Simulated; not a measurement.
**SbH2+ (singlet): inputs that go wrong at a displaced geometry (v1)**

3 inputs are run for SbH2+ (singlet) as typed; the log has to tell whether the result can be used and what must change.

Program: an electronic-structure code, Gaussian basis. Level of theory: the settings change from run to run. These are calculated values, not measurements.

14 further runs of the same task are left out: 5 that didn't finish, 9 set aside as unsound or not needed. Runs told in other sessions of the task aren't counted.

**1. What is computed**

The geometry is a PBE0/def2-TZVP stationary point (not a proven minimum) with its atoms shifted at random (size 0.040 Å). No spin-orbit coupling is included. Elements past krypton take def2 core potentials.

3 atoms, charge 1, spin multiplicity 1.

Atoms are counted from 1 here; the program's logs count them from 0.

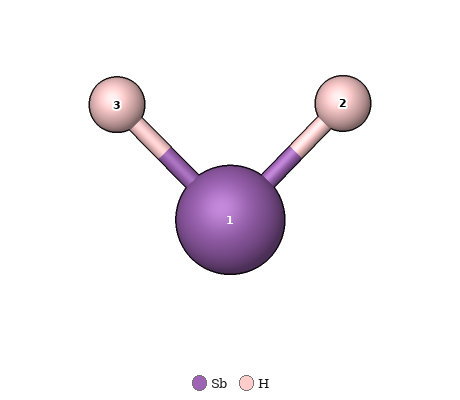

The geometry (antimony purple, hydrogen pink); atoms are numbered from 1 in the order of the file.

**2. Attempt 1**

File in.yaml:

```yaml
crystal:
  periodic: [false, false, false]
  atoms:
    - {symbol: Sb, position_ang: [-0.000377, -0.019861, 0.000529]}
    - {symbol: H, position_ang: [-0.001210, 1.169963, -1.220873]}
    - {symbol: H, position_ang: [0.046754, 1.229292, 1.156993]}
basis:
  gaussian: {orbitals: def2-TZVPP}
total_charge: 1
correlation: {active_space: {ras: {orbitals: [3, 0, 66], electrons: 6, max_holes: 2, max_particles: 2}, fixed_orbitals: true}}
accuracy: high
output: {forces: true}
```

Run with:

```
$ dft run in.yaml --threads 1 --pin off --events-out ev --progress --plain --max-ram 2393MiB
```

The log of the run:

```text
Functional definition: HF
  name "HF"
  cite "Fock, Z. Phys. 61, 126 (1930) doi:10.1007/BF01340294"
  parent pbe
  exchange = exact_x
  correlation = 0
1396 factors; integrals over basis functions are off by at most 3.0e-9 eV
mean field evaluation 1: about -6533.1622 eV, gradient 9.5e0 eV
mean field evaluation 2: about -6533.1611 eV, gradient 9.5e0 eV
mean field evaluation 4: about -6533.4824 eV, gradient 9.5e-1 eV
mean field evaluation 8: about -6533.4859 eV, gradient 1.1e-3 eV
mean field -6533.48586767 eV, -240.1011770812 hartree, gradient 5.9e-9 eV, S^2 0.000000; 0 other end points of the search recorded, 0 dependent functions left out
reference -6533.48586767 eV, -240.1011770812 hartree; 12, 12 occupied and 66, 66 virtual orbitals, 1396 factors
Error: with vectors over 29107 determinants and the model space of their search the run needs 2.45 GiB of the host's memory, and 2.33 GiB are given
refused for memory
```

It took 1.5 s on 1 thread of Intel Xeon 6975P-C, shared host; peak memory 0.25 GiB.

Diagnosis: The program refused it for memory. The method needs more than --max-ram allows. Cure: a smaller space or basis, or more memory.

**3. Attempt 2**

File in.yaml:

```yaml
crystal:
  periodic: [false, false, false]
  atoms:
    - {symbol: Sb, position_ang: [-0.000377, -0.019861, 0.000529]}
    - {symbol: H, position_ang: [-0.001210, 1.169963, -1.220873]}
    - {symbol: H, position_ang: [0.046754, 1.229292, 1.156993]}
basis:
  gaussian: {orbitals: def2-mTZVP, fitting: {mean_field: def2-universal-jkfit}}
total_charge: 1
correlation: {method: fic_mrcisd_q, electrons: outside_noble_gas, active_space: {window: {electrons: 2, orbitals: 2}}}
magnetization: {spin_polarized: true, initial_magnetization: 0}
```

Launched as before.

The log of the run:

```text
Error: invalid value for `correlation.active_space`: it starts from restricted Hartree–Fock orbitals; set hamiltonian.xc: hf without magnetization.spin_polarized
```

It took 0.03 s on 1 thread of Intel Xeon 6975P-C, shared host.

Diagnosis: The run was refused. An active space is asked on unrestricted orbitals. To mend it, drop spin_polarized: true.

**4. Attempt 3**

File in.yaml:

```yaml
crystal:
  periodic: [false, false, false]
  atoms:
    - {symbol: Sb, position_ang: [-0.000712, -0.037531, 0.001000]}
    - {symbol: H, position_ang: [-0.002287, 2.210879, -2.307084]}
    - {symbol: H, position_ang: [0.088351, 2.322993, 2.186370]}
basis:
  gaussian: {orbitals: def2-SVP}
total_charge: 1
hamiltonian: {pseudopotentials: {relativity: none}}
correlation: {method: fic_mrcisd_q_relaxed, electrons: outside_noble_gas, active_space: {window: {electrons: 2, orbitals: 6}, states: [{multiplicity: 1, weights: [0.5, 0.5]}, {multiplicity: 3, weights: [1]}]}}
```

Same command.

The log of the run:

```text
Functional definition: HF
  name "HF"
  cite "Fock, Z. Phys. 61, 126 (1930) doi:10.1007/BF01340294"
  parent pbe
  exchange = exact_x
  correlation = 0
731 factors; integrals over basis functions are off by at most 9.2e-8 eV
mean field evaluation 1: about -6524.6136 eV, gradient 5.0e0 eV
mean field evaluation 2: about -6524.6115 eV, gradient 5.0e0 eV
mean field evaluation 4: about -6524.7699 eV, gradient 1.3e0 eV
mean field evaluation 8: about -6524.7798 eV, gradient 3.8e-3 eV
mean field evaluation 16: about -6524.6787 eV, gradient 3.1e0 eV
mean field -6524.77981317 eV, -239.7812354793 hartree, gradient 6.9e-7 eV, S^2 0.000000; 2 other end points of the search recorded, 0 dependent functions left out; unrestricted orbitals would lower it
reference -6524.77981317 eV, -239.7812354793 hartree; 12, 12 occupied and 24, 24 virtual orbitals, 731 factors
state -6527.20279513 eV, -239.8702784242 hartree
state -6526.99902153 eV, -239.8627898823 hartree
contracted CI cycle   1: correlation 0.00000000 eV, 0.0000000000 hartree, residual 8.78e0 eV
contracted CI cycle   2: correlation -3.00656464 eV, -0.1104892124 hartree, residual 3.62e0 eV
contracted CI cycle   3: correlation -3.45326243 eV, -0.1269050536 hartree, residual 1.56e0 eV
contracted CI cycle   4: correlation -3.52318872 eV, -0.1294747975 hartree, residual 5.47e-1 eV
contracted CI cycle   5: correlation -3.53172800 eV, -0.1297886100 hartree, residual 2.49e-1 eV
contracted CI cycle   6: correlation -3.53430319 eV, -0.1298832467 hartree, residual 1.57e-1 eV
contracted CI cycle   7: correlation -3.53551159 eV, -0.1299276544 hartree, residual 9.17e-2 eV
contracted CI cycle   8: correlation -3.53578554 eV, -0.1299377220 hartree, residual 4.05e-2 eV
contracted CI cycle   9: correlation -3.53584119 eV, -0.1299397670 hartree, residual 1.87e-2 eV
contracted CI cycle  10: correlation -3.53585146 eV, -0.1299401443 hartree, residual 8.57e-3 eV
contracted CI cycle  11: correlation -3.53585328 eV, -0.1299402114 hartree, residual 3.41e-3 eV
contracted CI cycle  12: correlation -3.53585356 eV, -0.1299402216 hartree, residual 1.74e-3 eV
contracted CI cycle  13: correlation -3.53585365 eV, -0.1299402251 hartree, residual 9.53e-4 eV
contracted CI cycle  14: correlation -3.53585369 eV, -0.1299402264 hartree, residual 6.69e-4 eV
contracted CI cycle  15: correlation -3.53585371 eV, -0.1299402270 hartree, residual 4.89e-4 eV
contracted CI cycle  16: correlation -3.53585371 eV, -0.1299402273 hartree, residual 2.95e-4 eV
contracted CI cycle  17: correlation -3.53585372 eV, -0.1299402274 hartree, residual 1.38e-4 eV
state -6527.20279513 eV, -239.8702784242 hartree; corrected -6532.07909785 eV, -240.0494792437 hartree
contracted CI cycle   1: correlation 0.00000000 eV, 0.0000000000 hartree, residual 8.76e0 eV
contracted CI cycle   2: correlation -2.99690913 eV, -0.1101343793 hartree, residual 3.52e0 eV
contracted CI cycle   3: correlation -3.46037275 eV, -0.1271663530 hartree, residual 1.56e0 eV
contracted CI cycle   4: correlation -3.53001857 eV, -0.1297257899 hartree, residual 5.24e-1 eV
contracted CI cycle   5: correlation -3.54088355 eV, -0.1301250704 hartree, residual 2.51e-1 eV
contracted CI cycle   6: correlation -3.54455580 eV, -0.1302600229 hartree, residual 1.70e-1 eV
contracted CI cycle   7: correlation -3.54565956 eV, -0.1303005857 hartree, residual 8.16e-2 eV
contracted CI cycle   8: correlation -3.54589496 eV, -0.1303092361 hartree, residual 3.63e-2 eV
contracted CI cycle   9: correlation -3.54593383 eV, -0.1303106649 hartree, residual 1.50e-2 eV
contracted CI cycle  10: correlation -3.54594028 eV, -0.1303109019 hartree, residual 5.75e-3 eV
contracted CI cycle  11: correlation -3.54594121 eV, -0.1303109358 hartree, residual 2.38e-3 eV
contracted CI cycle  12: correlation -3.54594136 eV, -0.1303109415 hartree, residual 1.25e-3 eV
contracted CI cycle  13: correlation -3.54594140 eV, -0.1303109430 hartree, residual 5.88e-4 eV
contracted CI cycle  14: correlation -3.54594142 eV, -0.1303109435 hartree, residual 4.30e-4 eV
contracted CI cycle  15: correlation -3.54594143 eV, -0.1303109439 hartree, residual 4.80e-4 eV
contracted CI cycle  16: correlation -3.54594144 eV, -0.1303109443 hartree, residual 3.78e-4 eV
contracted CI cycle  17: correlation -3.54594144 eV, -0.1303109445 hartree, residual 2.03e-4 eV
state -6526.99902153 eV, -239.8627898823 hartree; corrected -6531.94547738 eV, -240.0445687822 hartree
state -6527.03352199 eV, -239.8640577508 hartree
contracted CI cycle   1: correlation 0.00000000 eV, 0.0000000000 hartree, residual 8.76e0 eV
contracted CI cycle   2: correlation -2.99932444 eV, -0.1102231400 hartree, residual 3.50e0 eV
contracted CI cycle   3: correlation -3.46734015 eV, -0.1274224003 hartree, residual 1.52e0 eV
contracted CI cycle   4: correlation -3.53548873 eV, -0.1299268143 hartree, residual 5.21e-1 eV
contracted CI cycle   5: correlation -3.54642625 eV, -0.1303287607 hartree, residual 2.55e-1 eV
contracted CI cycle   6: correlation -3.55027381 eV, -0.1304701560 hartree, residual 1.68e-1 eV
contracted CI cycle   7: correlation -3.55126788 eV, -0.1305066875 hartree, residual 7.13e-2 eV
contracted CI cycle   8: correlation -3.55144414 eV, -0.1305131650 hartree, residual 2.98e-2 eV
contracted CI cycle   9: correlation -3.55147184 eV, -0.1305141830 hartree, residual 1.24e-2 eV
contracted CI cycle  10: correlation -3.55147648 eV, -0.1305143535 hartree, residual 5.59e-3 eV
contracted CI cycle  11: correlation -3.55147773 eV, -0.1305143991 hartree, residual 3.40e-3 eV
contracted CI cycle  12: correlation -3.55147835 eV, -0.1305144222 hartree, residual 2.78e-3 eV
contracted CI cycle  13: correlation -3.55147873 eV, -0.1305144360 hartree, residual 2.34e-3 eV
contracted CI cycle  14: correlation -3.55147895 eV, -0.1305144441 hartree, residual 1.67e-3 eV
contracted CI cycle  15: correlation -3.55147904 eV, -0.1305144474 hartree, residual 8.38e-4 eV
contracted CI cycle  16: correlation -3.55147908 eV, -0.1305144488 hartree, residual 6.29e-4 eV
contracted CI cycle  17: correlation -3.55147910 eV, -0.1305144496 hartree, residual 5.15e-4 eV
contracted CI cycle  18: correlation -3.55147911 eV, -0.1305144500 hartree, residual 3.11e-4 eV
contracted CI cycle  19: correlation -3.55147911 eV, -0.1305144501 hartree, residual 1.62e-4 eV
state -6527.03352199 eV, -239.8640577508 hartree; corrected -6532.00006343 eV, -240.0465747823 hartree
WARN: 2 active orbitals are nearly empty or full. The corrections depend on them more than the energy does, and are more stable in an active space without them
Total energy: -6532.00617552 eV, -240.0467993976 hartree
```

Run time: 3.6 s. Hardware: 1 thread of Intel Xeon 6975P-C, shared host.

Diagnosis: The run converged, which proves nothing about the input. The coordinates are scaled by the bohr-ångström factor. The shortest distance is 3.22 Å, against 1.70 Å in the geometry of step 1. Its energy belongs to another geometry. Cure: restore the coordinates in ångström.

**5. Summary**

```
attempt                            level          ended                                                   cause    time
      1                  CISD/def2-TZVPP  out of memory             the method needs more than --max-ram allows   1.5 s
      2         MRCISD+Q(2,2)/def2-mTZVP        refused       an active space is asked on unrestricted orbitals  0.03 s
      3  MRCISD+Q(relaxed)(2,6)/def2-SVP      converged  the coordinates are scaled by the bohr-ångström factor   3.6 s
```

1 out of memory, 1 refused, 1 converged. The input that converges on a wrong geometry or spin is the dangerous one: no error points at it, so geometry and ⟨S²⟩ have to be checked.
